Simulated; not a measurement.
# Lattice dynamics of KZnF3 (Pm-3m)

Task: relax KZnF3 (Pm-3m), then find its harmonic phonons.

Calculated with an electronic-structure code; DFT PBE, scalar-relativistic, plane waves, PAW; PAW set soft_1.

**1. The structure**

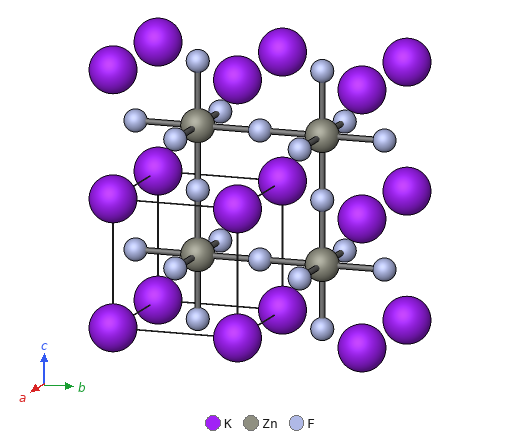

The cell as given, slightly off an axis (potassium purple, zinc grey, fluorine light blue). 1×2×2 cells are drawn. Some periodic images of atoms are drawn too.

**2. Bringing the structure to rest**

The cell and atoms are relaxed, since residual forces and stress would shift the frequencies.

input.yaml reads:

```yaml
crystal:
  lattice:
    - [4.05, 0.0, 0.0]
    - [0.0, 4.05, 0.0]
    - [0.0, 0.0, 4.05]
  atoms:
    - { symbol: K, position: [0.0, 0.0, 0.0] }
    - { symbol: Zn, position: [0.5, 0.5, 0.5] }
    - { symbol: F, position: [0.5, 0.5, 0.0] }
    - { symbol: F, position: [0.0, 0.5, 0.5] }
    - { symbol: F, position: [0.5, 0.0, 0.5] }
kpoints:
  mp_grid: { grid: [6, 6, 6] }
hamiltonian:
  xc: pbe
  pseudopotentials: { kind: paw, paw: { folder: soft_1 } }
scf:
  occupations: { method: gaussian, width: 0.02 }
output:
  forces: true
  stress: true
  eigenvalues: true
relax:
  adjacent_minimum: "off"
  f_tol: 0.005
  max_steps: 80
  cell: { stress_tol: 0.05 }
```

On the command line:

```sh
dft run input.yaml --threads 4 --pin off --max-ram 8192MiB --backend cpu --events-out ev --progress --plain --runs-dir out
```

Numbers of over 12 decimals in the logs are rounded to 6 here.

Log:

```text
Engine: dft, x86_64-unknown-linux-gnu
Pseudopotentials: kind: paw
Pseudopotential: K, paw, valence charge 9, recommended cutoff 420 eV (normal), soft_1/K.paw
Pseudopotential: Zn, paw, valence charge 12, recommended cutoff 420 eV (normal), soft_1/Zn.paw
Pseudopotential: F, paw, valence charge 7, recommended cutoff 420 eV (normal), soft_1/F.paw
Functional definition: PBE
  parameter kappa = 0.804
  parameter beta = 0.066725
  exchange = pbe_x(kappa = kappa, mu = beta*pi^2/3)
  correlation = pbe_c(beta = beta)
Crystal: 5 atoms, lattice volume = 66.430 Å³
Basis set: ecut = 420 eV, 1309 PW (Γ), exchange–correlation on 60×60×60 points (8 copies of the dense FFT grid, shifted against one another)
Bands: 26, of which v1, the nominal top of the filled ones, is band 21 counted from 1 (20 counted from 0)
Symmetry: 48 space group operations
Space group: Pm-3m (ITA 221), of the structure as read, at distance tolerance 4.1e-5 Å
k-points: 20 of 216
Non-local potential: K, projectors of the file, l = 0: 3, l = 1: 2, l = 2: 2
Non-local potential: Zn, projectors of the file, l = 0: 2, l = 1: 2, l = 2: 3, l = 3: 1
Non-local potential: F, projectors of the file, l = 0: 2, l = 1: 2, l = 2: 1
PAW form: soft (Blöchl's): semilocal exchange-correlation on the pseudo side does not see the compensation charge
PAW one-centre angular grid: K, 110 points (default); XC on 64 Gauss nodes
PAW one-centre angular grid: Zn, 590 points (default); XC on 64 Gauss nodes
PAW one-centre angular grid: F, 110 points (default); XC on 64 Gauss nodes
Initial density: superposition of atomic densities (chi_scale 0.1, normalization cell, long waves kept (reshape's long-wave potential 0.00 eV rms))
Initial wavefunctions: pseudopotential atomic-orbital guess
Functional: x = pbe(κ = 0.804, μ = 0.219515), c = pbe(β = 0.066725)
SCF iter   1: F=—  HF=-7292.055450 eV  |F-HF|=—  |Δ(HF+E_count)|=         —  Δρ=1.88e-1  dr2=1.68e1  ethr=3.10e-3  ⟨swp⟩=6.8  Hψ=2602  notcnv=0
preconditioner: auto → Resta (q_TF=auto, 2.528 Å⁻¹)  ε∞=4.4  [insulator: Δε(μ)=2.774 eV  Ē_g=15.618 eV  σ=0.020 eV  W_gap=1.00  n_scr=18 (ndim 8)  ℏωp=28.8 eV  f_vac=0.009  D(μ)=0.00/eV (n_scr^D=0)  ε∞_Penn≈4.4]
SCF iter   2: F=—  HF=-7286.908506 eV  |F-HF|=—  |Δ(HF+E_count)|=    5.15e0  Δρ=4.94e-2  dr2=1.28e0  ethr=3.10e-3  ⟨swp⟩=3.4  Hψ=1450  notcnv=0  defer=20
SCF iter   3: F=—  HF=-7286.423234 eV  |F-HF|=—  |Δ(HF+E_count)|=   4.85e-1  Δρ=2.40e-2  dr2=4.76e-1  ethr=3.05e-3  ⟨swp⟩=2.1  Hψ=1027  notcnv=0  defer=20
SCF iter   4: F=—  HF=-7286.310102 eV  |F-HF|=—  |Δ(HF+E_count)|=   1.13e-1  Δρ=9.26e-3  dr2=9.73e-2  ethr=1.13e-3  ⟨swp⟩=2.9  Hψ=964  notcnv=0  defer=20
SCF iter   5: F=—  HF=-7286.279202 eV  |F-HF|=—  |Δ(HF+E_count)|=   3.09e-2  Δρ=6.37e-3  dr2=2.20e-2  ethr=2.32e-4  ⟨swp⟩=3.3  Hψ=1105  notcnv=0  defer=20
SCF iter   6: F=—  HF=-7286.270676 eV  |F-HF|=—  |Δ(HF+E_count)|=   8.53e-3  Δρ=1.33e-3  dr2=1.06e-3  ethr=5.25e-5  ⟨swp⟩=3.0  Hψ=988  notcnv=0  defer=20
SCF iter   7: F=—  HF=-7286.270827 eV  |F-HF|=—  |Δ(HF+E_count)|=   1.51e-4  Δρ=5.23e-4  dr2=1.30e-4  ethr=2.52e-6  ⟨swp⟩=2.0  Hψ=921  notcnv=0  defer=20
SCF iter   8: F=—  HF=-7286.270866 eV  |F-HF|=—  |Δ(HF+E_count)|=   3.84e-5  Δρ=4.74e-5  dr2=1.52e-6  ethr=3.09e-7  ⟨swp⟩=2.0  Hψ=795  notcnv=0  defer=20
SCF iter   9: F=—  HF=-7286.271216 eV  |F-HF|=—  |Δ(HF+E_count)|=   3.50e-4  Δρ=1.74e-5  dr2=1.55e-7  ethr=3.63e-9  ⟨swp⟩=2.0  Hψ=935  notcnv=0  defer=20
SCF iter  10: F=-7286.271216 eV  HF=-7286.271216 eV  |F-HF|=6.28e-9  |Δ(HF+E_count)|=   1.22e-7  Δρ=3.49e-6  dr2=7.18e-9  ethr=2.38e-10  ⟨swp⟩=10.7  Hψ=2533  notcnv=0
SCF 1 converged in 10 iterations: F = -7286.271216 eV  dr2 = 7.18e-9
  greatest PAW one-centre occupation: 0.995 electrons in one spin orbital (limit 2), on the Zn atom at site 1 (counted from 0), in its partial waves of l = 2
relax step   1: F+E_penalty+E_count = -7286.27121617 eV  Δ(F+E_penalty+E_count) = +0.000e0 eV  max|allowed force component| = 1.510e-28 eV/Å  Δτ_max = 0.0000 Å  P = +4.574 GPa  Ω = 66.430 Å³  (10 SCF iters, dr2 threshold 1.00e-7 eV, accepted)
Crystal: 5 atoms, lattice volume = 68.541 Å³
Basis set: ecut = 420 eV, 1357 PW (Γ), exchange–correlation on 60×60×60 points (8 copies of the dense FFT grid, shifted against one another)
Initial density: handed on by an earlier stage of this run
Initial wavefunctions: those handed on with the density
iter 1 solved again at ethr=2.24e-5 eV; its pass at ethr=3.10e-3 eV (dr2=9.42e-3 eV) is discarded
SCF iter   1: F=—  HF=-7286.310877 eV  |F-HF|=—  |Δ(HF+E_count)|=         —  Δρ=3.86e-3  dr2=9.35e-3  ethr=2.24e-5  ⟨swp⟩=1.6  Hψ=2743  notcnv=0
preconditioner: auto → Resta (q_TF=auto, 2.514 Å⁻¹)  ε∞=3.9  [insulator: Δε(μ)=3.730 eV  Ē_g=17.064 eV  σ=0.020 eV  W_gap=1.00  n_scr=18 (ndim 8)  ℏωp=29.1 eV  f_vac=0.060  D(μ)=0.00/eV (n_scr^D=0)  ε∞_Penn≈3.9]
SCF iter   2: F=—  HF=-7286.307879 eV  |F-HF|=—  |Δ(HF+E_count)|=   3.00e-3  Δρ=1.46e-3  dr2=9.55e-4  ethr=2.23e-5  ⟨swp⟩=2.0  Hψ=894  notcnv=0
SCF iter   3: F=—  HF=-7286.307360 eV  |F-HF|=—  |Δ(HF+E_count)|=   5.19e-4  Δρ=7.64e-4  dr2=4.61e-4  ethr=2.27e-6  ⟨swp⟩=2.0  Hψ=815  notcnv=0
SCF iter   4: F=—  HF=-7286.307546 eV  |F-HF|=—  |Δ(HF+E_count)|=   1.85e-4  Δρ=3.18e-4  dr2=3.06e-5  ethr=1.10e-6  ⟨swp⟩=2.0  Hψ=846  notcnv=0  defer=1
SCF iter   5: F=—  HF=-7286.307563 eV  |F-HF|=—  |Δ(HF+E_count)|=   1.77e-5  Δρ=2.01e-4  dr2=1.49e-5  ethr=7.28e-8  ⟨swp⟩=2.0  Hψ=796  notcnv=0
SCF iter   6: F=-7286.307559 eV  HF=-7286.307559 eV  |F-HF|=2.47e-7  |Δ(HF+E_count)|=   4.22e-6  Δρ=1.96e-5  dr2=2.17e-7  ethr=1.19e-9  ⟨swp⟩=3.6  Hψ=2280  notcnv=0
SCF 2 converged in 6 iterations: F = -7286.307559 eV  dr2 = 2.17e-7
relax step   2: F+E_penalty+E_count = -7286.30755930 eV  Δ(F+E_penalty+E_count) = -3.634e-2 eV  max|allowed force component| = 1.244e-29 eV/Å  Δτ_max = 0.0000 Å  P = +1.771 GPa  Ω = 68.541 Å³  energy of the carried Pulay correction = -5.001e-3 eV  (6 SCF iters, dr2 threshold 5.00e-7 eV, accepted)
Crystal: 5 atoms, lattice volume = 69.944 Å³
iter 1 solved again at ethr=8.86e-6 eV; its pass at ethr=3.10e-3 eV (dr2=3.72e-3 eV) is discarded
SCF iter   1: F=—  HF=-7286.313711 eV  |F-HF|=—  |Δ(HF+E_count)|=         —  Δρ=2.47e-3  dr2=3.96e-3  ethr=8.86e-6  ⟨swp⟩=2.1  Hψ=2922  notcnv=0
preconditioner: auto → Resta (q_TF=auto, 2.506 Å⁻¹)  ε∞=3.9  [insulator: Δε(μ)=3.697 eV  Ē_g=16.960 eV  σ=0.020 eV  W_gap=1.00  n_scr=18 (ndim 8)  ℏωp=28.8 eV  f_vac=0.062  D(μ)=0.00/eV (n_scr^D=0)  ε∞_Penn≈3.9]
SCF iter   2: F=—  HF=-7286.312450 eV  |F-HF|=—  |Δ(HF+E_count)|=   1.26e-3  Δρ=9.58e-4  dr2=4.13e-4  ethr=8.86e-6  ⟨swp⟩=2.0  Hψ=893  notcnv=0
SCF iter   3: F=—  HF=-7286.312564 eV  |F-HF|=—  |Δ(HF+E_count)|=   1.13e-4  Δρ=4.91e-4  dr2=1.99e-4  ethr=9.84e-7  ⟨swp⟩=2.0  Hψ=783  notcnv=0
SCF iter   4: F=—  HF=-7286.312498 eV  |F-HF|=—  |Δ(HF+E_count)|=   6.58e-5  Δρ=2.04e-4  dr2=1.32e-5  ethr=4.74e-7  ⟨swp⟩=2.0  Hψ=839  notcnv=0
SCF iter   5: F=—  HF=-7286.312505 eV  |F-HF|=—  |Δ(HF+E_count)|=   6.82e-6  Δρ=1.18e-4  dr2=5.25e-6  ethr=3.13e-8  ⟨swp⟩=2.0  Hψ=800  notcnv=0
SCF iter   6: F=-7286.312503 eV  HF=-7286.312503 eV  |F-HF|=8.39e-8  |Δ(HF+E_count)|=   1.53e-6  Δρ=1.32e-5  dr2=1.11e-7  ethr=1.19e-9  ⟨swp⟩=3.0  Hψ=2159  notcnv=0
SCF 3 converged in 6 iterations: F = -7286.312503 eV  dr2 = 1.11e-7
relax step   3: F+E_penalty+E_count = -7286.31250322 eV  Δ(F+E_penalty+E_count) = -4.944e-3 eV  max|allowed force component| = 9.703e-30 eV/Å  Δτ_max = 0.0000 Å  P = +0.121 GPa  Ω = 69.944 Å³  energy of the carried Pulay correction = -8.240e-3 eV  (6 SCF iters, dr2 threshold 5.00e-7 eV, accepted)
[...]
relax step   4: F+E_penalty+E_count = -7286.31230386 eV  Δ(F+E_penalty+E_count) = +1.994e-4 eV  max|allowed force component| = 1.011e-29 eV/Å  Δτ_max = 0.0000 Å  P = +0.005 GPa  Ω = 70.050 Å³  energy of the carried Pulay correction = -8.482e-3 eV  (5 SCF iters, dr2 threshold 3.69e-8 eV, accepted)
[...]
relax step   5: F+E_penalty+E_count = -7286.32407243 eV  Δ(F+E_penalty+E_count) = -1.177e-2 eV  max|allowed force component| = 2.449e-29 eV/Å  Δτ_max = 0.0000 Å  P = +0.290 GPa  Ω = 70.050 Å³  stress off target by 2.90e-1 GPa  SCF on the basis re-selected at this cell (its energy is not comparable with the rows above)  (7 SCF iters)
[...]
relax step   6: F+E_penalty+E_count = -7286.32373012 eV  Δ(F+E_penalty+E_count) = +3.423e-4 eV  max|allowed force component| = 6.336e-30 eV/Å  Δτ_max = 0.0000 Å  P = +0.020 GPa  Ω = 70.313 Å³  energy of the carried Pulay correction = -5.957e-4 eV  (5 SCF iters, dr2 threshold 2.11e-7 eV, accepted)
iter 1 solved again at ethr=5.77e-8 eV; its pass at ethr=3.10e-3 eV (dr2=2.42e-5 eV) is discarded
SCF iter   1: F=—  HF=-7286.323680 eV  |F-HF|=—  |Δ(HF+E_count)|=         —  Δρ=1.09e-4  dr2=4.56e-7  ethr=5.77e-8  ⟨swp⟩=3.1  Hψ=4069  notcnv=0
preconditioner: auto → Resta (q_TF=auto, 2.504 Å⁻¹)  ε∞=3.9  [insulator: Δε(μ)=3.708 eV  Ē_g=16.942 eV  σ=0.020 eV  W_gap=1.00  n_scr=18 (ndim 8)  ℏωp=28.7 eV  f_vac=0.061  D(μ)=0.00/eV (n_scr^D=0)  ε∞_Penn≈3.9]
SCF iter   2: F=—  HF=-7286.324133 eV  |F-HF|=—  |Δ(HF+E_count)|=   4.53e-4  Δρ=5.64e-5  dr2=1.25e-7  ethr=1.09e-9  ⟨swp⟩=2.0  Hψ=942  notcnv=0
SCF iter   3: F=—  HF=-7286.324166 eV  |F-HF|=—  |Δ(HF+E_count)|=   3.31e-5  Δρ=2.42e-5  dr2=3.83e-8  ethr=2.98e-10  ⟨swp⟩=2.0  Hψ=860  notcnv=0
SCF iter   4: F=—  HF=-7286.324173 eV  |F-HF|=—  |Δ(HF+E_count)|=   7.03e-6  Δρ=3.79e-6  dr2=3.95e-9  ethr=9.12e-11  ⟨swp⟩=2.0  Hψ=864  notcnv=0
SCF iter   5: F=—  HF=-7286.324173 eV  |F-HF|=—  |Δ(HF+E_count)|=   3.18e-9  Δρ=1.46e-6  dr2=6.34e-10  ethr=9.41e-12  ⟨swp⟩=2.0  Hψ=785  notcnv=0
SCF iter   6: F=—  HF=-7286.324173 eV  |F-HF|=—  |Δ(HF+E_count)|=   1.07e-8  Δρ=5.64e-7  dr2=1.09e-10  ethr=1.51e-12  ⟨swp⟩=2.0  Hψ=800  notcnv=0
SCF iter   7: F=-7286.324173 eV  HF=-7286.324173 eV  |F-HF|=4.18e-11  |Δ(HF+E_count)|=   1.29e-9  Δρ=9.42e-8  dr2=3.18e-12  ethr=1.00e-12  ⟨swp⟩=4.0  Hψ=1715  notcnv=0
SCF 7 converged in 7 iterations: F = -7286.324173 eV  dr2 = 3.18e-12
relax step   7: F+E_penalty+E_count = -7286.32417331 eV  Δ(F+E_penalty+E_count) = -4.432e-4 eV  max|allowed force component| = 2.343e-29 eV/Å  Δτ_max = 0.0000 Å  P = +0.025 GPa  Ω = 70.313 Å³  stress off target by 2.52e-2 GPa  SCF on the basis re-selected at this cell (its energy is not comparable with the rows above)  (7 SCF iters)
basis re-selected at this cell: Δ(F+E_penalty+E_count) = -4.432e-4 eV, ΔP = +0.006 GPa vs the last step (what re-selecting the basis moved, of the pressure what is left beyond the Pulay correction that the steps carried, after the strain that the cell walked since its last selection, with what the two solves' SCF thresholds leave and, on support functions, any second-order correction that the steps lacked; it is no m [...]
SCF converged after 7 iterations
Free energy (F): -7286.324173 eV
Harris-Foulkes:  -7286.324173 eV  (|F-HF|=4.18e-11)
Internal energy: -7286.324173 eV  (E = F + TS)
E sigma→0 (E₀):  -7286.324173 eV
Fermi energy:    5.225513 eV
--- Per-component energies (eV) ---
  E_band       = -173.703311
  E_kinetic    = 992.969682
  E_local      = -4374.534714  (includes V_loc(G=0)·N_el)
  E_nonlocal   = 1103.775432
  E_hartree    = 1645.872834
  E_xc         = -444.130534
  E_vxc        = -511.685698  (∫ρ·V_xc dr)
  E_paw        = -3299.774007  (= ΣΔE_a)
  E_vpaw       = -675.975644  (= ΣTr[D̂ρ^β])
  E_aug_tail   = 0.001926  (compensation charges beyond the density's cutoff)
  E_ewald      = -2910.504793
  E_smearing   = -0.000000  (= −TS)
  E_closure    = 0.000000  (closes the sum)
  Σ components = -7286.324173   (vs F -7286.324173, Δ=0.00e0)
--- Forces (eV/Å), atoms counted from 1 ---
  atom   1  K      0.00000000     0.00000000     0.00000000
  atom   2  Zn     0.00000000     0.00000000     0.00000000
  atom   3  F     -0.00000000    -0.00000000    -0.00000000
  atom   4  F     -0.00000000     0.00000000    -0.00000000
  atom   5  F      0.00000000    -0.00000000    -0.00000000
  max |Σ_I F_I| component: 1.72e-29 eV/Å
--- Stress (GPa, compression-positive) ---
        0.025187      -0.000000       0.000000
       -0.000000       0.025187       0.000000
        0.000000       0.000000       0.025187
  P = ⅓ Tr σ = 0.0252 GPa (0.252 kbar)
--- Band table (eV; the first three rows and the last of 20) ---
  k-point 0: bands = [... 17 lower, 1.6860, 1.8534, 1.8534, 1.8534, 7.0800, 12.3295, 12.3295, 12.6753, ... 1 higher]
  k-point 1: bands = [... 17 lower, 1.7042, 1.7726, 1.8574, 1.8574, 7.5986, 12.4389, 12.5352, 12.9852, ... 1 higher]
  k-point 2: bands = [... 17 lower, 1.7149, 1.7590, 1.8900, 1.8900, 8.8164, 12.1640, 12.9705, 14.1326, ... 1 higher]
  k-point 19: bands = [... 17 lower, 2.2126, 2.2126, 3.3710, 3.3710, 11.9105, 11.9105, 11.9105, 13.1809, ... 1 higher]
--- Relaxed structure (5 steps of the walk, 5 accepted, 2 SCFs on fresh bases) ---
  F+E_penalty+E_count = -7286.32417331 eV   max|allowed force component| = 2.343e-29 eV/Å   (the final SCF, on the basis selected at the relaxed cell)
  cell:  # Å, volume = 70.3132 Å³
    - [4.127423, 0, 0]
    - [0, 4.127423, 0]
    - [0, 0, 4.127423]
  atoms:
    - { symbol: K, position: [0, 0, 0] }
    - { symbol: Zn, position: [0.5, 0.5, 0.5] }
    - { symbol: F, position: [0.5, 0.5, 0] }
    - { symbol: F, position: [0, 0.5, 0.5] }
    - { symbol: F, position: [0.5, 0, 0.5] }
```

Wall time 22 s (4 threads of Intel Xeon at 2.50GHz (Skylake/Cascade Lake), shared host); peak memory 0.41 GiB; 41 s of CPU time.

Relaxation path:

| step | energy less that of the first step (eV) | largest force component (eV/Å) | pressure (GPa) | volume (Å³) |
| --- | --- | --- | --- | --- |
| 1 | 0.0000 | 0.0000 | 4.57 | 66.43 |
| 2 | -0.0363 | 0.0000 | 1.77 | 68.54 |
| 3 | -0.0413 | 0.0000 | 0.12 | 69.94 |
| 4 | -0.0411 | 0.0000 | 0.00 | 70.05 |
| 5* | -0.0529 | 0.0000 | 0.29 | 70.05 |
| 6 | -0.0525 | 0.0000 | 0.02 | 70.31 |
| 7* | -0.0530 | 0.0000 | 0.03 | 70.31 |

Relaxation steps marked * repeat the geometry before them on a plane-wave basis chosen anew for their cell, so energy and pressure can jump there.

Forces are held to the 48 operations that the run works with; a distortion that breaks them can't arise in this run.

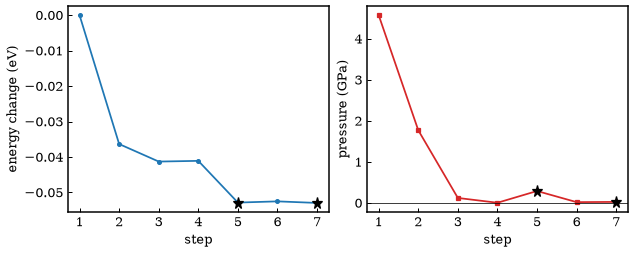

Energy and pressure along the relaxation. Stars mark steps on a basis chosen anew.

| conventional cell, symmetrised | before | after | change |
| --- | --- | --- | --- |
| a (Å) | 4.050 | 4.127 | +1.9 % |
| b (Å) | 4.050 | 4.127 | +1.9 % |
| c (Å) | 4.050 | 4.127 | +1.9 % |
| volume (Å³/atom) | 13.29 | 14.06 | +5.8 % |

Final coordinates:

```xyz
5
Lattice="4.1274 0.0000 0.0000 0.0000 4.1274 0.0000 0.0000 0.0000 4.1274" Properties=species:S:1:pos:R:3 pbc="T T T"
K     0.0000    0.0000    0.0000
Zn    2.0637    2.0637    2.0637
F     2.0637    2.0637    0.0000
F     0.0000    2.0637    2.0637
F     2.0637    0.0000    2.0637
```

This step gave:

- pressure: 0.02519 GPa
- gap on the k-mesh: 3.709 eV
- volume per atom: 14.06 Å³
- direct gap on mesh: 5.227 eV

In this step the volume went from 13.29 to 14.06 Å³/atom.

**3. Relaxing to small forces for the phonons**

Phonons need a cell at rest on their own settings, so the relaxation is repeated with tight tolerances on forces and stress on the k mesh and occupations of the first response run.

input.yaml reads:

```yaml
crystal:
  lattice:
    - [4.1274228388, 0.0, 0.0]
    - [0.0, 4.1274228388, 0.0]
    - [0.0, 0.0, 4.1274228388]
  atoms:
    - { symbol: K, position: [0.0, 0.0, 0.0] }
    - { symbol: Zn, position: [0.5, 0.5, 0.5] }
    - { symbol: F, position: [0.5, 0.5, 0.0] }
    - { symbol: F, position: [0.0, 0.5, 0.5] }
    - { symbol: F, position: [0.5, 0.0, 0.5] }
kpoints:
  mp_grid: { grid: [6, 6, 6] }
hamiltonian:
  xc: pbe
  pseudopotentials: { kind: paw, paw: { folder: soft_1 } }
scf:
  occupations: { method: fixed }
output:
  forces: true
  stress: true
  eigenvalues: true
  write_density: true
  write_potential: true
  elf: true
  volumetric_format: npy
relax:
  adjacent_minimum: "off"
  f_tol: 0.001
  max_steps: 60
  cell: { stress_tol: 0.01 }
```

Log:

```text
[...]
Crystal: 5 atoms, lattice volume = 70.313 Å³
Basis set: ecut = 420 eV, 1357 PW (Γ), exchange–correlation on 60×60×60 points (8 copies of the dense FFT grid, shifted against one another)
Bands: 26, of which v1, the nominal top of the filled ones, is band 21 counted from 1 (20 counted from 0)
Symmetry: 48 space group operations
[...]
k-points: 20 of 216
[...]
--- Relaxed structure (3 steps of the walk, 3 accepted, 2 SCFs on fresh bases) ---
[...]
cell:  # Å, volume = 70.3378 Å³
    - [4.127904, 0, 0]
    - [0, 4.127904, 0.0]
    - [0, 0.0, 4.127904]
  atoms:
    - { symbol: K, position: [0, 0, 0] }
    - { symbol: Zn, position: [0.500000, 0.500000, 0.500000] }
    - { symbol: F, position: [0.500000, 0.500000, 0] }
    - { symbol: F, position: [0, 0.500000, 0.500000] }
    - { symbol: F, position: [0.500000, 0, 0.500000] }
[key lines of the parts left out:]
SCF converged after 10 iterations
Free energy (F): -7286.324120 eV
Fermi energy:    3.366045 eV
P = ⅓ Tr σ = 0.0008 GPa (0.008 kbar)
```

Elapsed: 14 s, on 4 threads; peak memory 0.41 GiB; 32 s of CPU time.

Little changed from the start: no atom moved by 0.005 Å and no cell edge by 0.1 %.

Numbers from this step:

* pressure: 7.64e-4 GPa
* gap on the k-mesh: 3.708 eV
* volume per atom: 14.07 Å³
* direct gap on mesh: 5.224 eV

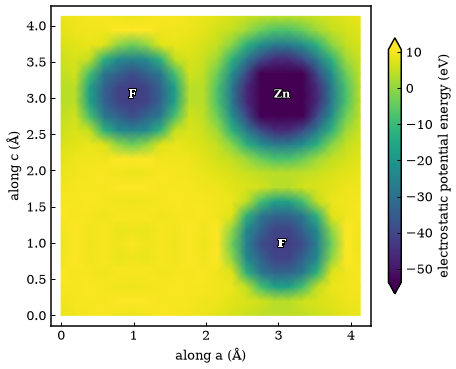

Electrostatic potential energy in the ac plane at fractional y = 0.500, with atoms of Zn and F within 0.2 Å of it. With pseudopotentials it is smooth inside the atoms' cores, unlike the true potential. The map starts off the cell's origin, so that atoms lie inside it.

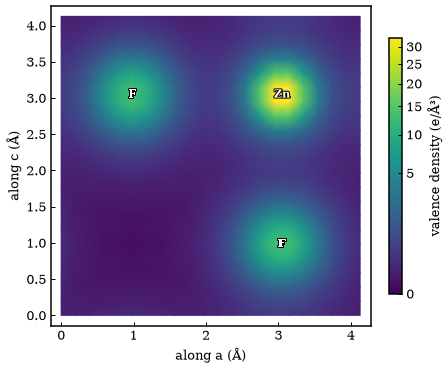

Valence density in the ac plane at fractional y = 0.500, with atoms of Zn and F within 0.2 Å of it. It is the smooth field of the valence electrons, not physical close to the nuclei. The map starts off the cell's origin, so that atoms lie inside it. The colour scale is stretched toward low values.

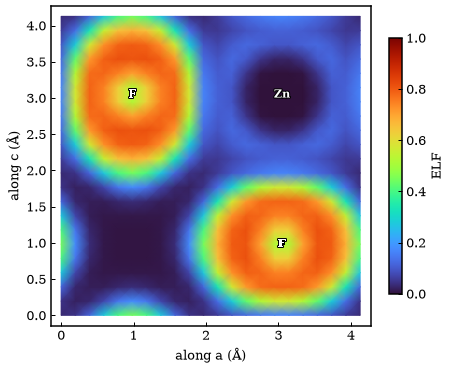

ELF in the ac plane at fractional y = 0.500, with atoms of Zn and F within 0.2 Å of it. It is the smooth field of the valence electrons, not physical close to the nuclei. The map starts off the cell's origin, so that atoms lie inside it.

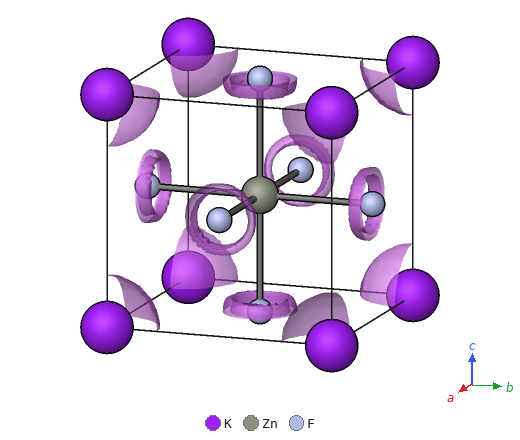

Surface of ELF = 0.81.

The forces vanish by symmetry and the pressure is 0.001 GPa, within the tolerances set. The cell now holds 14.07 Å³/atom.

(Part 1 of 2 ends here.)

[Logs are printed without paths, hosts, clocks, repeated set-up lines and the standing remarks that a program may print on its own settings, such as how far it seeks lower states.]

[Hosts, paths, dates, database ids (printed as entryN), source tags and the programs' standing remarks are cut or masked in the printed files.]
